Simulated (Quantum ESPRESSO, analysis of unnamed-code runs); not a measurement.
## Be2C (Fm-3m), nudged elastic band: V_Be hop (3.1 Å) (q = 0) (Quantum ESPRESSO)

Aim: the barrier of one jump in Be2C (Fm-3m) at charge 0: V_Be hop (3.1 Å). The model is a cell of 48 host atoms with 1 Be taken out; Be is the atom that moves.

Main program and level: Quantum ESPRESSO 7.5; Quantum ESPRESSO plane-wave DFT, PBE, SSSP 1.3 efficiency PBE potentials; nudged elastic band between two relaxed defect structures.

### Step 1. Starting point

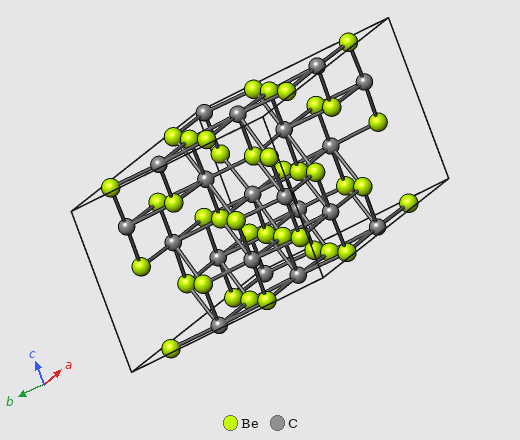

Start, viewed from a free direction; beryllium green, carbon grey. Some periodic images of atoms are drawn too.

The cell holds 47 atoms: 31 Be and 16 C. Cell: a = 7.504 Å, b = 7.504 Å, c = 7.504 Å, α = 109.5°, β = 109.5°, γ = 109.5°. It derives from Be2C (space group Fm-3m). Nearest the centre at fractional (0.125, 0.375, 0.250): C38 at 1.08 Å, Be21 at 1.51 Å, Be18 at 1.52 Å, Be2 at 1.54 Å, C34 at 2.39 Å, C45 at 2.39 Å, C32 at 2.40 Å, C37 at 2.44 Å.

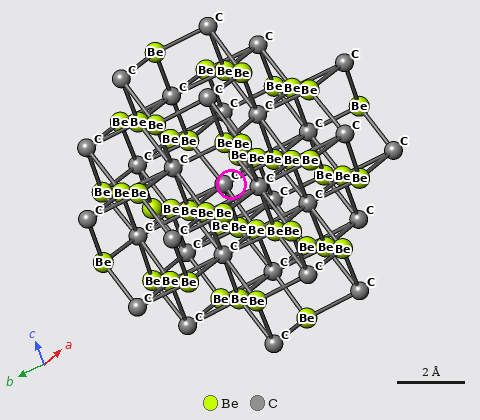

The atoms within 5 Å of the centre. A ring marks the middle of the ideal hop wherever no atom is near it.

The cell's shortest repeat is 7.5 Å.

### Step 2. Relaxation of the start point, charge 0

A barrier is counted from a minimum, so both ends are relaxed first. Small random displacements break the symmetry of the ideal sites, so that the defect can distort if it gains by it. A width of 0.01 eV lets levels that lie close at the Fermi energy share an electron.

A first try with fixed occupations did not converge, so this run has a small smearing.

Contents of pw.in:

```
&CONTROL
  calculation = 'relax'
  prefix = 'pwscf'
  outdir = './tmp'
  pseudo_dir = './pseudo'
  tprnfor = .true.
  disk_io = 'low'
  nstep = 70
  forc_conv_thr = 0.00078
  etot_conv_thr = 0.0001
/
&SYSTEM
  ibrav = 0
  nat = 47
  ntyp = 2
  ecutwfc = 55
  ecutrho = 440
  nbnd = 98
  occupations = 'smearing'
  smearing = 'fd'
  degauss = 0.00073499
  nosym = .true.
/
&ELECTRONS
  conv_thr = 5d-08
  electron_maxstep = 100
  mixing_beta = 0.5
/
&IONS
  ion_dynamics = 'bfgs'
/
ATOMIC_SPECIES
Be     9.0122 be_pbe_v1.4.uspp.F.UPF
C     12.0110 C.pbe-n-kjpaw_psl.1.0.0.UPF
CELL_PARAMETERS angstrom
  -4.3323814406    4.3323814406    4.3323814406
   4.3323814406   -4.3323814406    4.3323814406
   4.3323814406    4.3323814406   -4.3323814406
ATOMIC_POSITIONS crystal
Be     0.0010954432    0.0038358247    0.2492830305
Be    -0.0038067587    0.2507144933   -0.0015109918
Be    -0.0010028053    0.5028270856    0.7482703407
Be    -0.0010143317    0.7455928767    0.4995261657
Be     0.2501841019   -0.0019866421    0.0028805178
Be     0.2475102219    0.2497550427    0.7457775422
Be     0.2546730330    0.7511998213    0.2514316117
Be     0.4955561581   -0.0010005874    0.7494067803
Be     0.5041942923    0.2521494673    0.5000523400
Be     0.4988087763    0.4991600658    0.2454519937
Be     0.4993512572    0.7527304753    0.0034155987
Be     0.7464183764    0.0004141546    0.4971807524
Be     0.7508802369    0.2541930224    0.2499742752
Be     0.7520901530    0.5048227325    0.0016831620
Be     0.7510921053    0.7523477027    0.7476390478
Be     0.0020839732   -0.0014920957    0.7474806785
Be    -0.0039944780    0.2461203151    0.4958933049
Be    -0.0009541170    0.4966243338    0.2513688700
Be     0.0001805631    0.7535216934   -0.0011101239
Be     0.2513240956    0.0043719989    0.5002924290
Be     0.2485535956    0.2524695225    0.2479899231
Be     0.2541192686    0.5038335844    0.0012820610
Be     0.2544891164    0.7529842527    0.7539271667
Be     0.4992598767    0.0031157182    0.2529867628
Be     0.5041227349    0.2541438648    0.0018627130
Be     0.4972574287    0.4951690688    0.7480496468
Be     0.4959900602    0.7480105701    0.4957060015
Be     0.7463212059   -0.0041406612   -0.0041076877
Be     0.7478957170    0.2482187952    0.7522486876
Be     0.7515371271    0.5000708066    0.5042743480
Be     0.7543241799    0.7511314660    0.2534227616
C      0.0031052702    0.0047433343    0.0019052190
C      0.0029480208    0.2512603705    0.7545885306
C      0.0010973801    0.4987510559    0.4964411899
C      0.0021867339    0.7473404902    0.2493167692
C      0.2548338587    0.0030523983    0.7524120932
C      0.2524439133    0.2522385939    0.5048899245
C      0.2504173446    0.4961864891    0.2476485890
C      0.2515473748    0.7535186558    0.0044616646
C      0.4975981680   -0.0043534493    0.4995657367
C      0.4964418827    0.2481621997    0.2509472947
C      0.5045655365    0.5010913613    0.0027942228
C      0.4985935846    0.7520064123    0.7530527915
C      0.7531411019   -0.0002343673    0.2484174586
C      0.7541010366    0.2508462160    0.0035150488
C      0.7458186119    0.4979481782    0.7458423583
C      0.7524078102    0.7478388442    0.5015150008
K_POINTS gamma
```

Started as:

```sh
> OMP_NUM_THREADS=1 mpirun -n 8 pw.x -in pw.in > pw.out
```

Log:

```text
[shortened: banners, details of potentials and solvers, and blank lines are left out]
     file C.pbe-n-kjpaw_psl.1.0.0.UPF: wavefunction(s)  2S 2P renormalized
     gamma-point specific algorithms are used
     bravais-lattice index     =            0
     lattice parameter (alat)  =      14.1803  a.u.
     unit-cell volume          =    2195.0108 (a.u.)^3
     number of atoms/cell      =           47
     number of atomic types    =            2
     number of electrons       =       188.00
     number of Kohn-Sham states=           98
     kinetic-energy cutoff     =      55.0000  Ry
     charge density cutoff     =     440.0000  Ry
     scf convergence threshold =      5.0E-08
     mixing beta               =       0.5000
     number of iterations used =            8  plain     mixing
     energy convergence thresh.=      1.0E-04
     force convergence thresh. =      7.8E-04
     Exchange-correlation= SLA  PW   PBX  PBC
                           (   1   4   3   4   0   0   0)
     nstep                     =           70
     crystal axes: (cart. coord. in units of alat)
               a(1) = (  -0.577350   0.577350   0.577350 )
               a(2) = (   0.577350  -0.577350   0.577350 )
               a(3) = (   0.577350   0.577350  -0.577350 )
     PseudoPot. # 1 for Be read from file:
     be_pbe_v1.4.uspp.F.UPF
     Pseudo is Ultrasoft, Zval =  4.0
[...]
PseudoPot. # 2 for C  read from file:
     C.pbe-n-kjpaw_psl.1.0.0.UPF
     Pseudo is Projector augmented-wave + core cor, Zval =  4.0
     Shape of augmentation charge: PSQ
     atomic species   valence    mass     pseudopotential
     Be                4.00     9.01220     Be( 1.00)
     C                 4.00    12.01100     C ( 1.00)
     No symmetry found
     site n.     atom                  positions (alat units)
         1        Be     tau(   1) = (   0.1455058   0.1423415  -0.1410766  )
         2        Be     tau(   2) = (   0.1460755  -0.1478203   0.1434246  )
         3        Be     tau(   3) = (   0.7229004   0.1411278  -0.1422857  )
         4        Be     tau(   4) = (   0.7194554  -0.1426523   0.1414811  )
         5        Be     tau(   5) = (  -0.1439278   0.1472539   0.1416338  )
         6        Be     tau(   6) = (   0.4318709   0.4292788  -0.1434786  )
         7        Be     tau(   7) = (   0.4318340  -0.1415058   0.4355769  )
         8        Be     tau(   8) = (   0.1459830   0.7193574  -0.1471384  )
[...]
number of k points=     1  Fermi-Dirac smearing, width (Ry)=  0.0007
                       cart. coord. in units 2pi/alat
        k(    1) = (   0.0000000   0.0000000   0.0000000), wk =   2.0000000
     Dense  grid:   171094 G-vectors     FFT dimensions: (  96,  96,  96)
     Smooth grid:    60660 G-vectors     FFT dimensions: (  72,  72,  72)
     Check: negative core charge=   -0.000001
     starting charge     187.9945, renormalised to     188.0000
     Checking if some PAW data can be deallocated...
     Self-consistent Calculation
     iteration #  1     ecut=    55.00 Ry     beta= 0.50
     total energy              =   -1170.07313226 Ry
     estimated scf accuracy    <       3.98557381 Ry
     iteration #  2     ecut=    55.00 Ry     beta= 0.50
     total energy              =   -1171.01292172 Ry
     estimated scf accuracy    <       0.30743411 Ry
     iteration #  3     ecut=    55.00 Ry     beta= 0.50
     total energy              =   -1171.05100718 Ry
     estimated scf accuracy    <       0.18980213 Ry
[...]
[... 97 further cycles ...]
[...]
estimated scf accuracy    <       0.00000018 Ry
     iteration #  4     ecut=    55.00 Ry     beta= 0.50
     total energy              =   -1171.18698300 Ry
     estimated scf accuracy    <       0.00000003 Ry
     iteration #  5     ecut=    55.00 Ry     beta= 0.50
     total energy              =   -1171.18698300 Ry
     estimated scf accuracy    <          4.0E-09 Ry
     iteration #  6     ecut=    55.00 Ry     beta= 0.50
     End of self-consistent calculation
          k = 0.0000 0.0000 0.0000 (  7482 PWs)   bands (ev):
   -89.8778 -89.8773 -89.8771 -89.8768 -89.8763 -89.8762 -89.7552 -89.7546
   -89.7542 -89.6668 -89.6640 -89.6618 -89.6527 -89.6516 -89.6513 -89.6483
   -89.6473 -89.6456 -89.6327 -89.6316 -89.6291 -89.6077 -89.6077 -89.6074
   -89.6066 -89.6065 -89.6064 -89.4054 -89.3198 -89.3192 -89.3179  -5.1699
    -2.8609  -2.8421  -2.8420  -2.8104  -2.8102  -2.8100  -2.7871  -2.7866
    -2.6528  -2.6461  -2.6448  -2.0576  -1.5374  -1.5367  -1.5312   3.0162
     3.0163   3.1068   3.2311   3.2314   3.2714   3.2717   3.2867   3.2949
     3.2957   3.2977   3.3914   3.5827   3.6040   3.6053   4.9077   4.9327
[...]
the Fermi energy is     9.8618 ev
!    total energy              =   -1171.18698300 Ry
     estimated scf accuracy    <          5.0E-10 Ry
     smearing contrib. (-TS)   =      -0.00000221 Ry
     internal energy E=F+TS    =   -1171.18698080 Ry
     The total energy is F=E-TS. E is the sum of the following terms:
     one-electron contribution =    -427.81258871 Ry
     hartree contribution      =     167.01287096 Ry
     xc contribution           =    -234.03230248 Ry
     ewald contribution        =    -577.80089440 Ry
     one-center paw contrib.   =     -98.55406617 Ry
     convergence has been achieved in   6 iterations
     Forces acting on atoms (cartesian axes, Ry/au):
     atom    1 type  1   force =    -0.00002879   -0.00006759   -0.00014042
     atom    2 type  1   force =    -0.00009552   -0.00001398    0.00000377
     atom    3 type  1   force =    -0.00004022   -0.00006758   -0.00002026
     atom    4 type  1   force =     0.00013494   -0.00007364    0.00017126
     atom    5 type  1   force =    -0.00091638   -0.00004320    0.00003787
     atom    6 type  1   force =    -0.00018120   -0.00020228    0.00026294
     atom    7 type  1   force =    -0.00006548    0.00000368    0.00025998
     atom    8 type  1   force =     0.00001061    0.00006892    0.00013674
[...]
Total force =     0.002212     Total SCF correction =     0.000039
     Energy error            =      1.4E-05 Ry
     Gradient error          =      9.2E-04 Ry/Bohr
     number of scf cycles    =  13
     number of bfgs steps    =  12
     energy             old  =   -1171.1869691977 Ry
     energy             new  =   -1171.1869830031 Ry
     CASE: energy            _new < energy            _old
     new trust radius        =       0.0022744010 bohr
     new conv_thr            =       0.0000000005 Ry
ATOMIC_POSITIONS (crystal)
Be               0.0052901161        0.0063972667        0.2550407288
Be               0.0050520289        0.2589369342        0.0022273115
Be              -0.0021393107        0.5042750489        0.7455532954
Be              -0.0021669996        0.7487915302        0.5001990686
Be               0.2504390451        0.0042510801        0.0007758648
Be               0.2504262773        0.2515040744        0.7454215317
Be               0.2503800355        0.7488284070        0.2475498433
Be               0.5029856382        0.0014408449        0.7528098466
[...]
Check: negative core charge=   -0.000001
     Self-consistent Calculation
     iteration #  1     ecut=    55.00 Ry     beta= 0.50
     total energy              =   -1171.18698841 Ry
     estimated scf accuracy    <       0.00000390 Ry
     iteration #  2     ecut=    55.00 Ry     beta= 0.50
     total energy              =   -1171.18698926 Ry
     estimated scf accuracy    <       0.00000044 Ry
     iteration #  3     ecut=    55.00 Ry     beta= 0.50
     total energy              =   -1171.18698933 Ry
     estimated scf accuracy    <       0.00000005 Ry
     iteration #  4     ecut=    55.00 Ry     beta= 0.50
     total energy              =   -1171.18698934 Ry
     estimated scf accuracy    <          7.0E-09 Ry
     iteration #  5     ecut=    55.00 Ry     beta= 0.50
     total energy              =   -1171.18698934 Ry
     estimated scf accuracy    <          1.1E-09 Ry
     iteration #  6     ecut=    55.00 Ry     beta= 0.50
     End of self-consistent calculation
          k = 0.0000 0.0000 0.0000 (  7482 PWs)   bands (ev):
   -89.8789 -89.8784 -89.8782 -89.8779 -89.8776 -89.8773 -89.7552 -89.7551
   -89.7547 -89.6647 -89.6622 -89.6610 -89.6527 -89.6517 -89.6515 -89.6480
   -89.6476 -89.6456 -89.6311 -89.6299 -89.6283 -89.6079 -89.6077 -89.6076
   -89.6067 -89.6066 -89.6065 -89.4052 -89.3202 -89.3198 -89.3194  -5.1700
    -2.8616  -2.8419  -2.8417  -2.8108  -2.8104  -2.8097  -2.7873  -2.7871
    -2.6527  -2.6455  -2.6450  -2.0566  -1.5368  -1.5366  -1.5312   3.0158
     3.0160   3.1061   3.2317   3.2317   3.2720   3.2721   3.2869   3.2948
     3.2952   3.2971   3.3923   3.5820   3.6040   3.6050   4.9082   4.9326
[...]
the Fermi energy is     9.8620 ev
!    total energy              =   -1171.18698934 Ry
     estimated scf accuracy    <          2.4E-10 Ry
     smearing contrib. (-TS)   =      -0.00000228 Ry
     internal energy E=F+TS    =   -1171.18698706 Ry
     The total energy is F=E-TS. E is the sum of the following terms:
     one-electron contribution =    -427.80188709 Ry
     hartree contribution      =     167.00738114 Ry
     xc contribution           =    -234.03197176 Ry
     ewald contribution        =    -577.80645118 Ry
     one-center paw contrib.   =     -98.55405818 Ry
     convergence has been achieved in   6 iterations
     Forces acting on atoms (cartesian axes, Ry/au):
     atom    1 type  1   force =     0.00003269   -0.00001860   -0.00002928
     atom    2 type  1   force =     0.00000869    0.00004507    0.00010822
     atom    3 type  1   force =    -0.00006328   -0.00017611   -0.00000316
     atom    4 type  1   force =     0.00010784   -0.00008835    0.00007980
     atom    5 type  1   force =    -0.00060009    0.00000286    0.00001223
     atom    6 type  1   force =    -0.00016249   -0.00020796    0.00018400
     atom    7 type  1   force =    -0.00010503    0.00002717    0.00015758
     atom    8 type  1   force =     0.00001052    0.00010964    0.00007370
[...]
Total force =     0.001541     Total SCF correction =     0.000036
     Energy error            =      6.3E-06 Ry
     Gradient error          =      6.0E-04 Ry/Bohr
     bfgs converged in  14 scf cycles and  13 bfgs steps
     (criteria: energy <  1.0E-04 Ry, force <  7.8E-04 Ry/Bohr)
     End of BFGS Geometry Optimization
     Final energy             =   -1171.1869893390 Ry
Begin final coordinates
ATOMIC_POSITIONS (crystal)
Be               0.0052901161        0.0063972667        0.2550407288
Be               0.0050520289        0.2589369342        0.0022273115
Be              -0.0021393107        0.5042750489        0.7455532954
Be              -0.0021669996        0.7487915302        0.5001990686
Be               0.2504390451        0.0042510801        0.0007758648
Be               0.2504262773        0.2515040744        0.7454215317
Be               0.2503800355        0.7488284070        0.2475498433
Be               0.5029856382        0.0014408449        0.7528098466
[...]
End final coordinates
   JOB DONE.
```

Run time: 99 s. Hardware: 8 MPI ranks of Arm Neoverse V1, shared host; peak memory 1.1 GiB; 13 min of CPU time.

The steps of the relaxation:

```
step  energy less that of the first step (eV)
   0                                   0.0000
   1                                  -0.7383
   2                                  -1.2176
   3                                  -1.3959
   4                                  -1.4687
   5                                  -1.5333
   6                                  -1.5546
   7                                  -1.5615
   8                                  -1.5661
   9                                  -1.5682
  10                                  -1.5688
  11                                  -1.5694
  12                                  -1.5695
  13                                  -1.5696
```

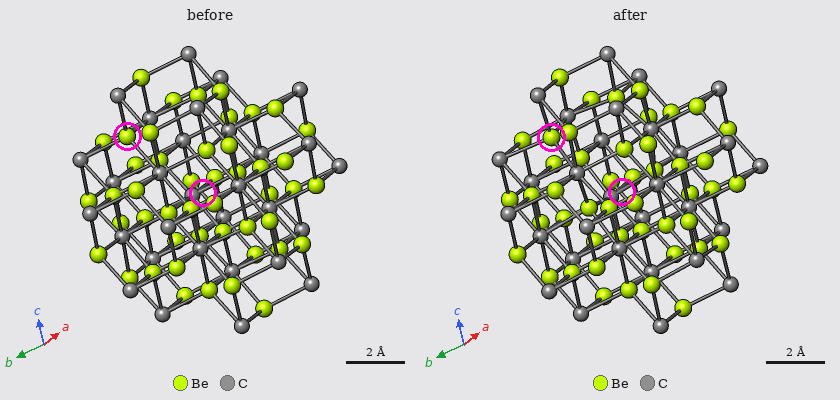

Before and after: the atoms that start within 5 Å of the centre. Be23, which moves most, is ringed if it is among them. A ring with no atom in it marks the middle of the ideal hop.

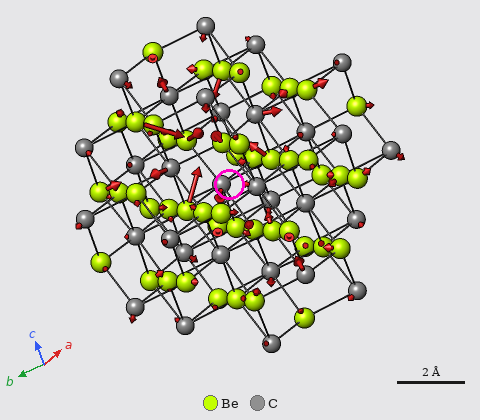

Displacements in the relaxation near the centre, exaggerated; the longest in the cell stands for 0.21 Å. A ring marks the middle of the ideal hop wherever no atom is near it.

The atoms that moved most (Å):

```
atom      dx      dy      dz  length
Be23  -0.206  -0.009  -0.026   0.208
Be27  -0.003   0.042  -0.188   0.193
Be18  -0.008   0.182   0.014   0.183
Be17   0.006   0.031   0.134   0.137
 C34   0.088  -0.055  -0.069   0.125
Be21   0.109   0.038  -0.022   0.117
Be26   0.007  -0.115   0.015   0.117
 C37  -0.078   0.038  -0.055   0.103
```

Neighbours of Be2 at the end:

```
atom  distance (Å)
 C38         1.806
 C45         1.875
 C33         1.882
 C32         1.908
Be22         2.124
Be18         2.138
Be29         2.146
Be21         2.188
Be16         2.207
Be28         2.210
```

Numbers from this step:

```yaml
highest_filled_level: 9.760 eV
lowest_empty_level: 9.958 eV
r_m_s_move_of_the_farther_half_of_the_atoms: 0.03354 Å
largest_move_from_the_ideal_geometry_of_this_structure_a_common_shift_of_the_far_atoms_taken_out: 0.2017 Å
```

The relaxation gained 1.570 eV and ended with a largest force component of 0.015 eV/Å.

(Continued in part 2 of 3.)

[Logs are printed without paths, hosts, clocks, repeated set-up lines and the standing remarks that a program may print on its own settings, such as how far it seeks lower states.]

[Hosts, paths, dates, database ids (printed as entryN), source tags and the programs' standing remarks are cut or masked in the printed files.]
